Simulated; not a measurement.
## InBi: field-gradient calculation

- system: InBi (P4/nmm, 4 atoms in the cell)
- method: DFT, r2SCAN, plane-wave PAW, default files, scalar-relativistic, no spin polarisation

It belongs to a series of runs on one base structure; here: functional r2SCAN at the relaxed positions. Figures and captions count atoms from 1; the log counts them from 0 in places.

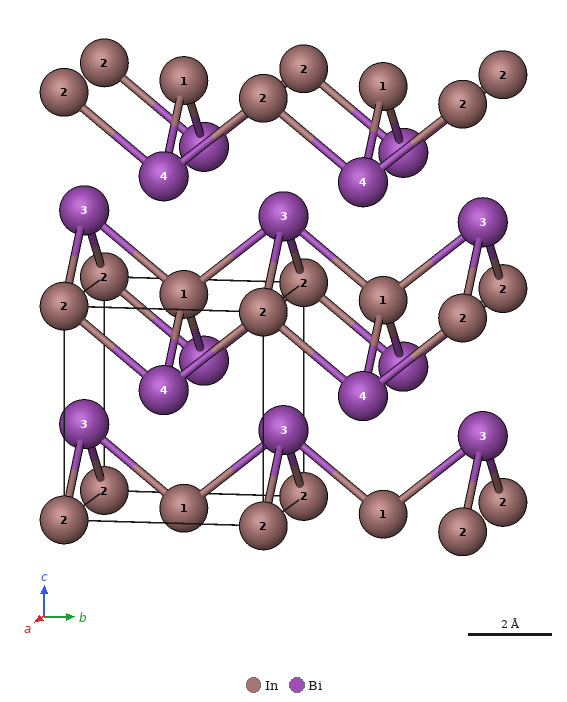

Fig. 1: The structure as given in the input (ball-and-stick view of the cell of the calculation, repeated 1 × 2 × 2, seen slightly off an axis; atoms are numbered from 1 in the order of the input).

## Input
```yaml
crystal:
  lattice:
    - [4.9108192, 0.0, 0.0]
    - [0.0, 4.9108192, 0.0]
    - [0.0, 0.0, 5.22228251]
  atoms:
    - { symbol: In, position: [0.5, 0.5, 0.0] }
    - { symbol: In, position: [0.0, 0.0, 0.0] }
    - { symbol: Bi, position: [0.5, 0.0, 0.3789676954] }
    - { symbol: Bi, position: [0.0, 0.5, 0.6210323046] }
kpoints:
  mp_grid: { grid: [7, 7, 7] }
scf:
  occupations: { method: fermi_dirac, width: 0.05 }
hamiltonian:
  xc: r2scan
  pseudopotentials: { kind: paw }
output:
  forces: true
  stress: true
  populations: true
  efg:
    quadrupole_moments_barn: { In: 0.772, Bi: -0.516 }
    contact_densities: true
```

Launch command:
```bash
dft run input.yaml --threads 1 --pin off --max-ram 3072MiB --backend cpu --events-out ev --progress --plain --runs-dir out
```

## Output
```
In, Bi: output.efg is read without spin–orbit coupling, which moves field gradients at and beside such atoms by some per cent and up to a factor of two; PAW files take it under magnetization.noncollinear and magnetization.spin_orbit
Engine: dft, aarch64-unknown-linux-gnu
Pseudopotentials: kind: paw
Pseudopotential: In, paw, valence charge 13, recommended cutoff 500 eV (meta_gga), In.paw
Pseudopotential: Bi, paw, valence charge 15, recommended cutoff 500 eV (meta_gga), Bi.paw
Functional definition: r2SCAN
  parameter k0 = 0.174
  parameter k1 = 0.065
  parameter a1 = 4.9479
  exchange = r2scan_x(k0 = k0, k1 = k1, a1 = a1)
  correlation = r2scan_c
Crystal: 4 atoms, lattice volume = 125.941 Å³
Basis set: ecut = 500 eV, 3163 PW (Γ), exchange–correlation on 144×144×160 points (64 copies of the dense FFT grid, shifted against one another)
Bands: 34, of which v1, the nominal top of the filled ones, is band 28 counted from 1 (27 counted from 0)
Symmetry: 16 space group operations
Space group: P4/nmm (ITA 129), of the structure as read, at distance tolerance 5.0e-5 Å
k-points: 40 of 343
Non-local potential: In, projectors of the file, l = 0: 2, l = 1: 2, l = 2: 2, l = 3: 2
Non-local potential: Bi, projectors of the file, l = 0: 2, l = 1: 2, l = 2: 2, l = 3: 2
PAW form: soft (Blöchl's): semilocal exchange-correlation on the pseudo side does not see the compensation charge
PAW frozen core: In, regenerated for the run's functional (the file was generated under x = pbe(κ = 0.804, μ = 0.2195149727645171), c = pbe(β = 0.06672455060314922))
PAW frozen core: Bi, regenerated for the run's functional (the file was generated under x = pbe(κ = 0.804, μ = 0.2195149727645171), c = pbe(β = 0.06672455060314922))
PAW one-centre angular grid: In, 590 points (default); XC on 289 of its mesh's 2783 points in the sphere
PAW one-centre angular grid: Bi, 590 points (default); XC on 160 Gauss nodes
Initial density: superposition of atomic densities (neutral atoms: chi_scale 0, normalization atom), corrected by the library's trained network
Initial wavefunctions: pseudopotential atomic-orbital guess
Functional: x = r2scan, c = r2scan; τ floored in thin density (d = 2e-4 eV/Å³)
SCF iter   1: F=—  HF=-36045.818513 eV  |F-HF|=—  |Δ(HF+E_count)|=         —  Δρ=6.41e-3  dr2=4.87e-2  dr2_τ=4.77e-3  ethr=1.77e-3  ⟨swp⟩=7.7  Hψ=5800  notcnv=0
preconditioner: auto → Kerker (q_TF=auto, 2.384 Å⁻¹)  [metal: Δε(μ)=0.041 eV  Ē_g=18.141 eV  σ=0.050 eV  W_gap=0.20  n_scr=26 (ndim 8)  ℏωp=24.8 eV  f_vac=0.000  D(μ)=0.90/eV (n_scr^D=0)]
SCF iter   2: F=—  HF=-36045.832085 eV  |F-HF|=—  |Δ(HF+E_count)|=   1.36e-2  Δρ=3.45e-3  dr2=1.87e-2  dr2_τ=2.85e-4  ethr=8.69e-5  ⟨swp⟩=2.1  Hψ=2221  notcnv=0  defer=35
SCF iter   3: F=—  HF=-36045.832005 eV  |F-HF|=—  |Δ(HF+E_count)|=   7.93e-5  Δρ=7.44e-4  dr2=1.64e-3  dr2_τ=1.91e-5  ethr=3.35e-5  ⟨swp⟩=3.0  Hψ=2530  notcnv=0  defer=35
SCF iter   4: F=—  HF=-36045.832125 eV  |F-HF|=—  |Δ(HF+E_count)|=   1.19e-4  Δρ=2.14e-4  dr2=9.31e-5  dr2_τ=9.97e-7  ethr=2.93e-6  ⟨swp⟩=2.0  Hψ=1629  notcnv=0  defer=35
SCF iter   5: F=—  HF=-36045.832141 eV  |F-HF|=—  |Δ(HF+E_count)|=   1.67e-5  Δρ=5.30e-5  dr2=6.66e-6  dr2_τ=9.24e-8  ethr=1.66e-7  ⟨swp⟩=2.0  Hψ=1646  notcnv=0  defer=35
SCF iter   6: F=—  HF=-36045.832144 eV  |F-HF|=—  |Δ(HF+E_count)|=   3.03e-6  Δρ=1.91e-5  dr2=8.58e-7  dr2_τ=7.46e-9  ethr=1.19e-8  ⟨swp⟩=2.0  Hψ=1648  notcnv=0  defer=35
SCF iter   7: F=-36045.832145 eV  HF=-36045.832145 eV  |F-HF|=1.62e-8  |Δ(HF+E_count)|=   3.61e-7  Δρ=6.31e-6  dr2=8.26e-8  dr2_τ=1.04e-9  ethr=1.79e-10  ⟨swp⟩=7.9  Hψ=7253  notcnv=0
SCF 1 converged in 7 iterations: F = -36045.832145 eV  dr2 = 8.26e-8
  greatest PAW one-centre occupation: 0.986 electrons in one spin orbital (limit 2), on the Bi atom at site 3 (counted from 0), in its partial waves of l = 2
```

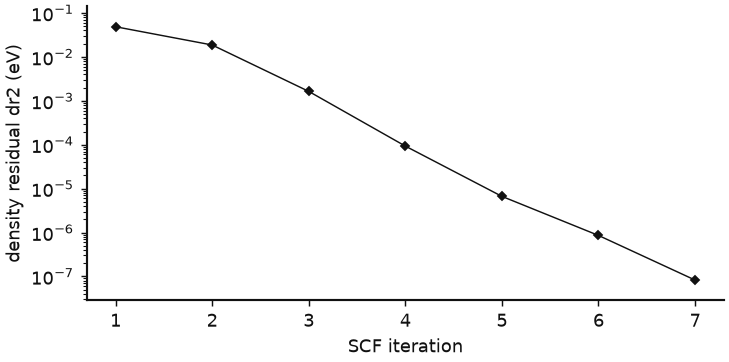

Fig. 2: Convergence of the self-consistent field: density residual dr2 against the SCF iteration. The residual falls at every step.

```
SCF converged after 7 iterations
Free energy (F): -36045.832145 eV
Harris-Foulkes:  -36045.832145 eV  (|F-HF|=1.62e-8)
Internal energy: -36045.824659 eV  (E = F + TS)
E sigma→0 (E₀):  -36045.828402 eV
Entropy (-TS):   -0.007486 eV (-1.871 meV/atom)
Fermi energy:    9.418195 eV
--- Per-component energies (eV) ---
  E_band       = -319.116131
  E_kinetic    = 1084.093026
  E_local      = -5359.222603  (includes V_loc(G=0)·N_el)
  E_nonlocal   = 1855.010010
  E_hartree    = 1900.045012
  E_xc         = -682.753057
  E_vxc        = -525.423199  (∫ρ·V_xc dr)
  E_paw        = -29742.081013  (= ΣΔE_a)
  E_vpaw       = -1210.472075  (= ΣTr[D̂ρ^β])
  E_aug_tail   = -0.000537  (compensation charges beyond the density's cutoff)
  E_vtau       = 36.804339  (kinetic-family band-sum trace: ∫τ·v_τ [+ j·A + Jᵃ·Aᵃ] dr)
  E_ewald      = -5104.597682
  E_core_change = 3.682186  (= ΣΔE_core)
  E_smearing   = -0.007486  (= −TS)
  E_closure    = 0.000000  (closes the sum)
  Σ components = -36045.832145   (vs F -36045.832145, Δ=0.00e0)
--- Forces (eV/Å), atoms counted from 1 ---
  atom   1  In     0.00000000     0.00000000     0.00000000
  atom   2  In     0.00000000     0.00000000     0.00000000
  atom   3  Bi     0.00000000     0.00000000    -0.39452334
  atom   4  Bi     0.00000000     0.00000000     0.39452334
  max |Σ_I F_I| component: 0.00e0 eV/Å
--- Stress (GPa, compression-positive) ---
       -0.878309       0.000000       0.000000
        0.000000      -0.878309       0.000000
        0.000000       0.000000      -1.623573
  P = ⅓ Tr σ = -1.1267 GPa (-11.267 kbar)
--- PAW observables at the nuclei: V_zz in 10²¹ V/m², potentials from the cell's mean, atoms counted from 1 ---
  atom   1  In V_zz =    -1.731455   η = 0.0000   by run symmetry: allowed   C_q = -32.3209 MHz
            electrostatic potential = -7940.219428 V   contact ρ = 1132330.981841 e/Å³
  atom   2  In V_zz =    -1.731455   η = 0.0000   by run symmetry: allowed   C_q = -32.3209 MHz
            electrostatic potential = -7940.219428 V   contact ρ = 1132330.981841 e/Å³
  atom   3  Bi V_zz =    -3.980447   η = 0.0000   by run symmetry: allowed   C_q = +49.6633 MHz
            electrostatic potential = -17830.596883 V   contact ρ = 17898750.296462 e/Å³
  atom   4  Bi V_zz =    -3.980447   η = 0.0000   by run symmetry: allowed   C_q = +49.6633 MHz
            electrostatic potential = -17830.596883 V   contact ρ = 17898750.296462 e/Å³
--- Band table (eV; the first three rows and the last of 40) ---
  k-point 0: bands = ["-13.9292", "-13.9149", "-13.8887", "-13.8887", "-13.8781", "-13.8781", "-13.8734", "-13.8681", "-13.8668", "-13.8266", "-5.8220", "-5.8006", "-5.7053", "-5.6873", "-5.6873", "-5.6043", "-5.6043", "-5.5668", "-5.5659", "-5.4626", "-2.9814", "-0.5075", "4.2147", "6.3074", "6.3074", "7.0420", "7.3970", "10.2749", "10.5997", "10.5997", "12.3509", "12.3509", "12.8898", "12.9972"]
  k-point 1: bands = ["-13.9290", "-13.9147", "-13.8886", "-13.8886", "-13.8782", "-13.8782", "-13.8730", "-13.8678", "-13.8670", "-13.8268", "-5.8220", "-5.8009", "-5.7038", "-5.6892", "-5.6892", "-5.6048", "-5.6048", "-5.5668", "-5.5651", "-5.4626", "-2.8998", "-0.6234", "3.9596", "6.4407", "6.4407", "7.0914", "7.9096", "10.0042", "10.1742", "10.1742", "12.3731", "12.5275", "12.5275", "13.4738"]
  k-point 2: bands = ["-13.9286", "-13.9140", "-13.8884", "-13.8884", "-13.8785", "-13.8785", "-13.8722", "-13.8674", "-13.8670", "-13.8272", "-5.8221", "-5.8014", "-5.7006", "-5.6932", "-5.6932", "-5.6060", "-5.6060", "-5.5669", "-5.5634", "-5.4626", "-2.6757", "-0.9318", "3.5707", "6.8314", "6.8314", "7.2139", "8.5861", "9.2848", "9.2848", "10.1153", "11.5724", "12.9418", "12.9418", "14.0520"]
  k-point 39: bands = ["-13.8972", "-13.8970", "-13.8903", "-13.8874", "-13.8853", "-13.8849", "-13.8792", "-13.8727", "-13.8551", "-13.8537", "-5.7674", "-5.7655", "-5.7410", "-5.7278", "-5.6489", "-5.6393", "-5.5982", "-5.5938", "-5.5528", "-5.5416", "-1.3098", "-1.2296", "3.9985", "4.2883", "5.4261", "5.6940", "6.2202", "6.5536", "13.0843", "13.6038", "14.1803", "14.3711", "15.8301", "15.8848"]
--- Löwdin populations: 4 sites ---
  site symbol       q [e]
     0     In     13.0019
     1     In     13.0019
     2     Bi     14.9426
     3     Bi     14.9426
  spilling = 0.001981 (of n_electrons = 56.000000)
```

## File populations.tsv
```
# site	symbol	l	j	q
# orbitals = lowdin
# n_electrons = 56.000000
# spilling = 0.001981
0	In	0_5S	-	1.355157
0	In	1_5P	-	1.655776
0	In	2_4D	-	9.991015
1	In	0_5S	-	1.355157
1	In	1_5P	-	1.655776
1	In	2_4D	-	9.991015
2	Bi	0_6S	-	1.829935
2	Bi	1_6P	-	3.117820
2	Bi	2_5D	-	9.994838
3	Bi	0_6S	-	1.829935
3	Bi	1_6P	-	3.117820
3	Bi	2_5D	-	9.994838
```

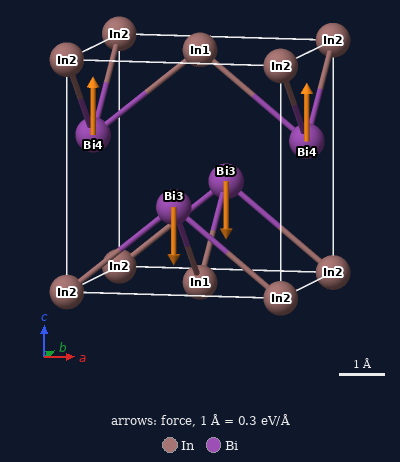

Fig. 3: Forces on the atoms as orange arrows (ball-and-stick view of the cell of the calculation, seen slightly off an axis; atoms are numbered from 1 in the order of the input). The largest act on Bi3, Bi4 (0.39 eV/Å). The geometry is not a stationary point of this energy.

## Results in brief

| quantity | value |
| --- | --- |
| outcome | converged |
| space group (tolerance 0.01 Å) | P4/nmm (129) |
| electrons treated | 56 |
| free energy | −36045.8321 eV |
| Fermi energy | 9.418 eV |
| pressure | −1.13 GPa |
| field gradient V_zz (10²¹ V/m²) | In −1.73, In −1.73, Bi −3.98, Bi −3.98 |
| largest force (length of the vector) | 0.395 eV/Å |
| hardware | 1 thread of Arm Neoverse V1, 112 GiB of memory available, shared host |
| wall time | 35 s |
| peak memory | 0.71 GiB |

## Notes

The program warns: the field gradients leave out spin–orbit coupling. Spin–orbit coupling is left out, which matters for Bi.
